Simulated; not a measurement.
Run report: CHBFLi, single-point calculation

CHBFLi, computed with RKS B3LYP-D4/def2-TZVPP.

The geometry comes from this level: PBE0-D4/def2-TZVP.

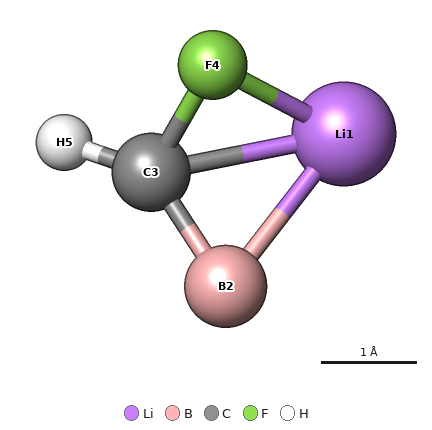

**Figure 1.** The structure as given in the input (ball-and-stick view, seen on its broad side; atoms are numbered from 1 in the order of the input). Sticks mark near contacts. Bond lengths as drawn: B–C 1.45 Å, B–Li 2.14 Å, C–F 1.44 Å, C–H 1.08 Å, C–Li 2.11 Å and F–Li 1.89 Å.

## Input file
```yaml
crystal:
  periodic: [false, false, false]
  atoms:
    - {symbol: Li, position_ang: [-0.978653, -1.267521, -0.006757]}
    - {symbol: B, position_ang: [-0.646940, 0.532749, 1.096528]}
    - {symbol: C, position_ang: [0.222484, 0.470675, -0.065742]}
    - {symbol: F, position_ang: [0.851329, -0.825713, -0.133739]}
    - {symbol: H, position_ang: [0.551780, 1.089809, -0.890288]}
basis:
  gaussian: {orbitals: def2-TZVPP}
hamiltonian: {xc: {name: B3LYP}, dispersion: d4}
```

Launch command:
```bash
dft run in.yaml --threads 2 --pin off --events-out ev --progress --plain --max-ram 4352MiB
```

## Log
```
Functional definition: B3LYP
  name "B3LYP"
  cite "Stephens, Devlin, Chabalowski & Frisch, J. Phys. Chem. 98, 11623 (1994) doi:10.1021/j100096a001"
  cite "Becke, Phys. Rev. A 38, 3098 (1988) doi:10.1103/PhysRevA.38.3098"
  cite "Lee, Yang & Parr, Phys. Rev. B 37, 785 (1988) doi:10.1103/PhysRevB.37.785"
  cite "Vosko, Wilk & Nusair, Can. J. Phys. 58, 1200 (1980) doi:10.1139/p80-159"
  parameter a0 = 0.2
  parameter ax = 0.72
  parameter ac = 0.81
  exchange = (1 - a0 - ax)*slater_x + ax*b88_x + a0*exact_x
  correlation = (1 - ac)*vwn_rpa_c + ac*lyp_c
709 factors; their error is unknown
mean field evaluation 1: about -4644.8169 eV, gradient 4.5e1 eV
mean field evaluation 2: about -4639.6995 eV, gradient 5.9e1 eV
mean field evaluation 4: about -4649.7866 eV, gradient 4.0e0 eV
mean field evaluation 8: about -4649.8399 eV, gradient 1.3e-1 eV
mean field evaluation 16: about -4649.8465 eV, gradient 9.2e-5 eV
mean field -4649.84648188 eV, -170.8787064300 hartree, gradient 3.6e-5 eV, S^2 0.000000; 0 other end points of the search recorded, 0 dependent functions left out
reference -4649.84671645 eV, -170.8787150501 hartree; 12, 12 occupied and 114, 114 virtual orbitals, 709 factors
Total energy: -4649.96010887 eV, -170.8828821448 hartree
```

## Summary

```json
{"quantity": "outcome", "value": "converged"}
{"quantity": "total energy", "value": "−4649.9601 eV"}
{"quantity": "mean-field energy", "value": "−4649.8467 eV"}
{"quantity": "dispersion energy", "value": "−0.1134 eV"}
{"quantity": "SCF solution under orbital rotations", "value": "stable"}
{"quantity": "hardware", "value": "2 threads of Intel Xeon @ 2.50GHz, 11 GiB of memory available, shared host"}
{"quantity": "wall time", "value": "1.6 s (CPU time 2.8 s)"}
{"quantity": "peak memory", "value": "0.18 GiB"}
```
